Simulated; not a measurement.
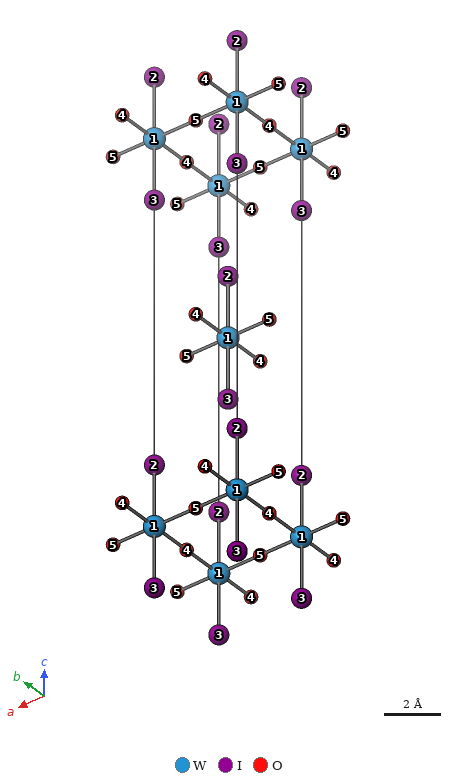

The starting structure (ball-and-stick view of the cell 2 times as large as that of the calculation, set on its symmetry axes, seen at an oblique angle; bonded neighbours outside the cell are drawn too; atoms are numbered from 1 in the order of the input). An atom can appear more than once, as a periodic image.

# Geometry relaxation of WI2O2 (part 1 of 2)

- system: WI2O2 (5 atoms in the cell)
- method: DFT r2SCAN + D3(BJ) with three-body term, scalar-relativistic, plane waves, PAW, no spin polarisation

The structure derives from an entry of the Crystallography Open Database. It belongs to a series of runs on one base structure; here: volume 24.887 Å³/atom. Figures and captions count atoms from 1; the log counts them from 0 in places.

**Output**
```
Warning: crystal.lattice, of which some number shows no typed digit to judge by, misses the space group found at crystal.symmetry.tolerance 1.0e-5 by more than rounding, which is why this is a warning: the operation that it misses by the most changes a squared length by the fraction 8.64e-6, and from 1e-6 on that is taken for a strain and not for rounding. The run uses the lattice that is a stretch of the typed one, with no rotation, onto the one that keeps every operation to a double's rounding (on a very oblique basis the stretch itself rounds by more); the deck's lattice vector that moved farthest moved by 5.82e-6 Å. To run the lattice as typed, set crystal.symmetry.tolerance under 8.64e-6, the least fraction by which an operation that the lattice misses changes a squared length (the same key also sets how far an atom may lie from its image, so lowering it can lose operations that the atoms keep only within it), or set crystal.symmetry.detect: false (a key that needs symmetry detection or time reversal refuses this as the deck is read). crystal.lattice made exact, in Å and degrees: [[-1.9057071220044473, 1.9057071220044484, 8.5658796415], [1.9057071220044473, -1.9057071220044484, 8.5658796415], [1.9057071220044473, 1.9057071220044484, -8.5658796415]]. Pasted over the deck's crystal.lattice, beside positions in fractional coordinates, it runs the same cell (given as lengths and angles, that cell in the form's own orientation, a rigid turn of the misfit's size from the one run here, for which a checkpoint.post_process_only pass over this run's state can be refused: where this run relaxes nothing, give such a pass this deck's own crystal.lattice, as typed; behind a relaxation, as crystal.lattice, the state's own cell, identity.cell in its checkpoint.json), and a matrix so pasted ends this notice, except on a very skew basis of the lattice, where the rounding of the pasted numbers themselves can read as a misfit: the cell is then moved again, and that move is told again. The lattice as run is in this notice's lattice.as_run_ang field (Run.prep()["deck_notices"] in Python, the deck_notice line of an events file, deck_notices of dft run --dry-run=json, or deck_notices in record.json in the deck's checkpoint.write directory).
basis.fft_grid_basis auto: the FFT boxes are laid along the combinations [[1, 0, 1], [0, 1, 1], [0, 0, 1]] of the cell's own vectors, 3.811, 3.811 and 8.980 Å long. The dense box has 30×30×72 points. Along the cell's own vectors, as sized, it would have 72×72×72, 5.76 times as many. Of the 16 symmetry operations that the crystal satisfies within crystal.symmetry.tolerance (time reversal apart; of a slab, those that keep its plane) the dense box along the cell's own vectors carries 16, and the one as laid loses 12 of those. basis.fft_grid_basis: typed keeps the cell's own vectors: state it where this run's energies or levels are differenced outside the engine with another run's, or held beside a run that keeps those vectors.
Engine: dft, aarch64-unknown-linux-gnu
Pseudopotentials: kind: paw
Pseudopotential: W, paw, valence charge 14, recommended cutoff 500 eV (meta_gga), W.paw
Pseudopotential: I, paw, valence charge 17, recommended cutoff 500 eV (meta_gga), I.paw
Pseudopotential: O, paw, valence charge 6, recommended cutoff 500 eV (meta_gga), O.paw
Functional definition: r2SCAN
  parameter k0 = 0.174
  parameter k1 = 0.065
  parameter a1 = 4.9479
  exchange = r2scan_x(k0 = k0, k1 = k1, a1 = a1)
  correlation = r2scan_c
Crystal: 5 atoms, lattice volume = 124.435 Å³
Basis set: ecut = 500 eV, 3131 PW (Γ), FFT grids on a1+a3, a2+a3, a3, exchange–correlation on 120×120×288 points (64 copies of the dense FFT grid, shifted against one another)
Bands: 36, of which v1, the nominal top of the filled ones, is band 30 counted from 1 (29 counted from 0)
Symmetry: 16 space group operations
Space group: I4/mmm (ITA 139), of the structure as read, at distance tolerance 5.0e-5 Å
k-points: 59 of 512
Non-local potential: W, projectors of the file, l = 0: 3, l = 1: 2, l = 2: 2, l = 3: 1
Non-local potential: I, projectors of the file, l = 0: 2, l = 1: 2, l = 2: 2, l = 3: 2
Non-local potential: O, projectors of the file, l = 0: 2, l = 1: 2, l = 2: 1
PAW form: soft (Blöchl's): semilocal exchange-correlation on the pseudo side does not see the compensation charge
PAW frozen core: W, regenerated for the run's functional (the file was generated under x = pbe(κ = 0.804, μ = 0.2195149727645171), c = pbe(β = 0.06672455060314922))
PAW frozen core: I, regenerated for the run's functional (the file was generated under x = pbe(κ = 0.804, μ = 0.2195149727645171), c = pbe(β = 0.06672455060314922))
PAW frozen core: O, regenerated for the run's functional (the file was generated under x = pbe(κ = 0.804, μ = 0.2195149727645171), c = pbe(β = 0.06672455060314922))
PAW one-centre angular grid: W, 590 points (default); XC on 160 Gauss nodes
PAW one-centre angular grid: I, 590 points (default); XC on 160 Gauss nodes
PAW one-centre angular grid: O, 302 points (default); XC on 160 Gauss nodes
Initial density: superposition of atomic densities (neutral atoms: chi_scale 0, normalization atom), corrected by the library's trained network
Initial wavefunctions: pseudopotential atomic-orbital guess
Functional: x = r2scan, c = r2scan; τ floored in thin density (d = 2e-4 eV/Å³)
SCF iter   1: F=—  HF=-26592.553013 eV  |F-HF|=—  |Δ(HF+E_count)|=         —  Δρ=1.12e-2  dr2=5.33e-1  dr2_τ=1.72e-1  ethr=1.77e-3  ⟨swp⟩=7.5  Hψ=9449  notcnv=0  defer=1
preconditioner: auto → LDOS  [metal: Δε(μ)=0.035 eV  Ē_g=8.861 eV  σ=0.050 eV  W_gap=0.37  n_scr=26 (ndim 8)  ℏωp=17.6 eV  f_vac=0.111  D(μ)=0.89/eV (n_scr^D=2)  β→1.0]
SCF iter   2: F=—  HF=-26592.672186 eV  |F-HF|=—  |Δ(HF+E_count)|=   1.19e-1  Δρ=1.75e-2  dr2=1.15e0  dr2_τ=8.00e-2  ethr=8.88e-4  ⟨swp⟩=3.2  Hψ=3780  notcnv=0  defer=112
SCF iter   3: F=—  HF=-26592.561984 eV  |F-HF|=—  |Δ(HF+E_count)|=   1.10e-1  Δρ=7.20e-3  dr2=1.15e-1  dr2_τ=1.94e-3  ethr=8.88e-4  ⟨swp⟩=2.8  Hψ=2754  notcnv=0  defer=112
SCF iter   4: F=—  HF=-26592.584928 eV  |F-HF|=—  |Δ(HF+E_count)|=   2.29e-2  Δρ=9.27e-3  dr2=5.23e-1  dr2_τ=1.53e-2  ethr=1.91e-4  ⟨swp⟩=2.7  Hψ=3082  notcnv=0  defer=109  recentre
SCF iter   5: F=—  HF=-26592.548496 eV  |F-HF|=—  |Δ(HF+E_count)|=   3.64e-2  Δρ=1.60e-3  dr2=1.08e-2  dr2_τ=6.13e-4  ethr=1.91e-4  ⟨swp⟩=2.7  Hψ=2749  notcnv=0  defer=109
SCF iter   6: F=—  HF=-26592.547170 eV  |F-HF|=—  |Δ(HF+E_count)|=   1.33e-3  Δρ=3.97e-4  dr2=7.69e-4  dr2_τ=1.43e-5  ethr=1.79e-5  ⟨swp⟩=1.6  Hψ=2224  notcnv=0  defer=109
SCF iter   7: F=—  HF=-26592.547102 eV  |F-HF|=—  |Δ(HF+E_count)|=   6.76e-5  Δρ=2.05e-4  dr2=1.30e-4  dr2_τ=6.24e-6  ethr=1.28e-6  ⟨swp⟩=2.1  Hψ=2598  notcnv=0  defer=109
SCF iter   8: F=—  HF=-26592.547081 eV  |F-HF|=—  |Δ(HF+E_count)|=   2.06e-5  Δρ=3.56e-5  dr2=2.68e-6  dr2_τ=2.67e-7  ethr=2.17e-7  ⟨swp⟩=1.6  Hψ=2233  notcnv=0  defer=109
SCF iter   9: F=—  HF=-26592.547082 eV  |F-HF|=—  |Δ(HF+E_count)|=   6.76e-7  Δρ=8.21e-6  dr2=4.78e-8  dr2_τ=4.15e-9  ethr=1.67e-10  ⟨swp⟩=12.2  Hψ=12245  notcnv=0
SCF iter  10: F=-26592.547082 eV  HF=-26592.547082 eV  |F-HF|=4.71e-9  |Δ(HF+E_count)|=   2.97e-8  Δρ=1.97e-6  dr2=7.59e-9  dr2_τ=3.06e-10  ethr=7.96e-11  ⟨swp⟩=2.4  Hψ=6989  notcnv=0
WARN: dispersion: an atom stands within reach of a switch of its C6 between two reference coordination numbers of its element: through that C6 alone, e_disp changes by 0.025 eV or more while the distances to its neighbours run over a stretch of 0.05 Å that contains this geometry (sites counted from 0 in the run's list of atoms or, in a supercell that it derives, in that cell's: here a list of 5) — site 0 (W): coordination number 6.460 (about 6.35 to 6.57 with every neighbour 0.05 Å farther or nearer), switch near 6.422 between the references 10.915 (weight 0.94) and 1.929 (weight 0.06), e_disp changing by some 0.04 eV. This is how the published method behaves, and the energy and the forces stay consistent. Where you compare this geometry's total energy with another's, compare their components.e_disp too, and, where the geometries are yours to choose, keep both on one side of the switch, which a site's coordination number tells: a relaxation that ends in reach of it can search the other side under relax.adjacent_minimum: search, except where no move that the cell, the constraints and the symmetry allow carries the atom there
SCF 1 converged in 10 iterations: F = -26592.547082 eV  dr2 = 7.59e-9
  greatest PAW one-centre occupation: 0.999 electrons in one spin orbital (limit 2), on the W atom at site 0 (counted from 0), in its partial waves of l = 0
relax step   1: F+E_penalty+E_count = -26592.54708205 eV  Δ(F+E_penalty+E_count) = +0.000e0 eV  max|allowed force component| = 1.410e-1 eV/Å  Δτ_max = 0.0000 Å  P = -1.112 GPa  Ω = 124.435 Å³  fix = [volume]  reactions: volume -1.112 GPa  (10 SCF iters, dr2 threshold 1.00e-7 eV, accepted)
Basis set: ecut = 500 eV, 3163 PW (Γ), FFT grids on a1+a3, a2+a3, a3, exchange–correlation on 120×120×288 points (64 copies of the dense FFT grid, shifted against one another)
Initial density: handed on by an earlier stage of this run
Initial wavefunctions: those handed on with the density
iter 1 solved again at ethr=3.14e-5 eV; its pass at ethr=3.10e-3 eV (dr2=1.88e-2 eV) is discarded
SCF iter   1: F=—  HF=-26592.531292 eV  |F-HF|=—  |Δ(HF+E_count)|=         —  Δρ=2.43e-3  dr2=1.96e-2  dr2_τ=3.26e-2  ethr=3.14e-5  ⟨swp⟩=2.0  Hψ=11704  notcnv=0
preconditioner: auto → LDOS  [insulator: Δε(μ)=0.191 eV  Ē_g=8.811 eV  σ=0.050 eV  W_gap=0.62  n_scr=26 (ndim 8)  ℏωp=17.6 eV  f_vac=0.125  D(μ)=1.06/eV (n_scr^D=2)  ε∞_Penn≈5.0  β→1.0]
SCF iter   2: F=—  HF=-26592.595888 eV  |F-HF|=—  |Δ(HF+E_count)|=   6.46e-2  Δρ=7.70e-3  dr2=3.62e-1  dr2_τ=9.63e-3  ethr=3.14e-5  ⟨swp⟩=3.7  Hψ=4936  notcnv=0  defer=2  recentre
SCF iter   3: F=—  HF=-26592.552277 eV  |F-HF|=—  |Δ(HF+E_count)|=   4.36e-2  Δρ=1.10e-3  dr2=2.35e-3  dr2_τ=3.32e-5  ethr=3.14e-5  ⟨swp⟩=3.1  Hψ=4778  notcnv=0  defer=110
SCF iter   4: F=—  HF=-26592.552331 eV  |F-HF|=—  |Δ(HF+E_count)|=   5.37e-5  Δρ=5.11e-4  dr2=2.96e-4  dr2_τ=3.48e-5  ethr=3.91e-6  ⟨swp⟩=2.0  Hψ=2669  notcnv=0  defer=110
SCF iter   5: F=—  HF=-26592.552291 eV  |F-HF|=—  |Δ(HF+E_count)|=   3.99e-5  Δρ=1.72e-4  dr2=3.65e-5  dr2_τ=4.23e-6  ethr=4.94e-7  ⟨swp⟩=2.0  Hψ=2906  notcnv=0  defer=110
SCF iter   6: F=—  HF=-26592.552291 eV  |F-HF|=—  |Δ(HF+E_count)|=   2.30e-7  Δρ=4.91e-5  dr2=1.42e-6  dr2_τ=1.08e-7  ethr=6.08e-8  ⟨swp⟩=2.0  Hψ=2889  notcnv=0  defer=110
SCF iter   7: F=-26592.552292 eV  HF=-26592.552292 eV  |F-HF|=1.91e-8  |Δ(HF+E_count)|=   8.32e-7  Δρ=1.07e-5  dr2=1.04e-7  dr2_τ=1.32e-8  ethr=8.33e-10  ⟨swp⟩=12.4  Hψ=9969  notcnv=0
WARN: dispersion: an atom stands within reach of a switch of its C6 between two reference coordination numbers of its element: through that C6 alone, e_disp changes by 0.025 eV or more while the distances to its neighbours run over a stretch of 0.05 Å that contains this geometry (sites counted from 0 in the run's list of atoms or, in a supercell that it derives, in that cell's: here a list of 5) — site 0 (W): coordination number 6.492 (about 6.38 to 6.60 with every neighbour 0.05 Å farther or nearer), switch near 6.422 between the references 10.915 (weight 0.99) and 1.929 (weight 0.01), e_disp changing by some 0.04 eV. This is how the published method behaves, and the energy and the forces stay consistent. Where you compare this geometry's total energy with another's, compare their components.e_disp too, and, where the geometries are yours to choose, keep both on one side of the switch, which a site's coordination number tells: a relaxation that ends in reach of it can search the other side under relax.adjacent_minimum: search, except where no move that the cell, the constraints and the symmetry allow carries the atom there
SCF 2 converged in 7 iterations: F = -26592.552292 eV  dr2 = 1.04e-7
relax step   2: F+E_penalty+E_count = -26592.55229185 eV  Δ(F+E_penalty+E_count) = -5.210e-3 eV  max|allowed force component| = 1.495e-1 eV/Å  Δτ_max = 0.0451 Å  P = -0.160 GPa  Ω = 124.435 Å³  energy of the carried Pulay correction = -5.949e-18 eV  fix = [volume]  reactions: volume -0.160 GPa  (7 SCF iters, dr2 threshold 5.00e-7 eV, accepted)
Basis set: ecut = 500 eV, 3179 PW (Γ), FFT grids on a1+a3, a2+a3, a3, exchange–correlation on 120×120×288 points (64 copies of the dense FFT grid, shifted against one another)
iter 1 solved again at ethr=3.57e-6 eV; its pass at ethr=3.10e-3 eV (dr2=2.14e-3 eV) is discarded
SCF iter   1: F=—  HF=-26592.554395 eV  |F-HF|=—  |Δ(HF+E_count)|=         —  Δρ=6.78e-4  dr2=2.27e-3  dr2_τ=1.38e-3  ethr=3.57e-6  ⟨swp⟩=2.2  Hψ=10702  notcnv=0
preconditioner: auto → LDOS  [insulator: Δε(μ)=0.258 eV  Ē_g=8.827 eV  σ=0.050 eV  W_gap=0.61  n_scr=26 (ndim 8)  ℏωp=17.6 eV  f_vac=0.122  D(μ)=1.06/eV (n_scr^D=2)  ε∞_Penn≈5.0  β→1.0]
SCF iter   2: F=—  HF=-26592.560270 eV  |F-HF|=—  |Δ(HF+E_count)|=   5.87e-3  Δρ=2.80e-3  dr2=4.70e-2  dr2_τ=1.21e-3  ethr=3.57e-6  ⟨swp⟩=3.0  Hψ=4525  notcnv=0  recentre
SCF iter   3: F=—  HF=-26592.554763 eV  |F-HF|=—  |Δ(HF+E_count)|=   5.51e-3  Δρ=3.37e-4  dr2=3.95e-4  dr2_τ=5.18e-6  ethr=3.57e-6  ⟨swp⟩=3.0  Hψ=4424  notcnv=0
SCF iter   4: F=—  HF=-26592.554728 eV  |F-HF|=—  |Δ(HF+E_count)|=   3.53e-5  Δρ=1.37e-4  dr2=1.97e-5  dr2_τ=3.30e-6  ethr=6.58e-7  ⟨swp⟩=1.7  Hψ=2502  notcnv=0
SCF iter   5: F=—  HF=-26592.554726 eV  |F-HF|=—  |Δ(HF+E_count)|=   2.12e-6  Δρ=3.27e-5  dr2=8.31e-7  dr2_τ=1.47e-7  ethr=3.28e-8  ⟨swp⟩=2.0  Hψ=2994  notcnv=0
SCF iter   6: F=-26592.554726 eV  HF=-26592.554726 eV  |F-HF|=3.63e-8  |Δ(HF+E_count)|=   3.33e-7  Δρ=1.42e-5  dr2=1.24e-7  dr2_τ=1.49e-8  ethr=8.33e-10  ⟨swp⟩=8.3  Hψ=9180  notcnv=0
WARN: dispersion: an atom stands within reach of a switch of its C6 between two reference coordination numbers of its element: through that C6 alone, e_disp changes by 0.025 eV or more while the distances to its neighbours run over a stretch of 0.05 Å that contains this geometry (sites counted from 0 in the run's list of atoms or, in a supercell that it derives, in that cell's: here a list of 5) — site 0 (W): coordination number 6.495 (about 6.38 to 6.61 with every neighbour 0.05 Å farther or nearer), switch near 6.422 between the references 10.915 (weight 0.99) and 1.929 (weight 0.01), e_disp changing by some 0.04 eV. This is how the published method behaves, and the energy and the forces stay consistent. Where you compare this geometry's total energy with another's, compare their components.e_disp too, and, where the geometries are yours to choose, keep both on one side of the switch, which a site's coordination number tells: a relaxation that ends in reach of it can search the other side under relax.adjacent_minimum: search, except where no move that the cell, the constraints and the symmetry allow carries the atom there
SCF 3 converged in 6 iterations: F = -26592.554726 eV  dr2 = 1.24e-7
relax step   3: F+E_penalty+E_count = -26592.55472613 eV  Δ(F+E_penalty+E_count) = -2.434e-3 eV  max|allowed force component| = 1.607e-3 eV/Å  Δτ_max = 0.0076 Å  P = -0.275 GPa  Ω = 124.435 Å³  fix = [volume]  reactions: volume -0.275 GPa  (6 SCF iters, dr2 threshold 5.00e-7 eV, accepted)
Initial wavefunctions: pseudopotential atomic-orbital guess (no wavefunctions were taken with the density)
iter 1 solved again at ethr=4.98e-7 eV; its pass at ethr=3.10e-3 eV (dr2=2.99e-4 eV) is discarded
```

Timing: the run behind this (5 atoms in its input) took 38 s of wall time on 4 threads of Arm Neoverse V2, with a peak memory of 0.87 GiB. The host was shared, and the program was a development build.
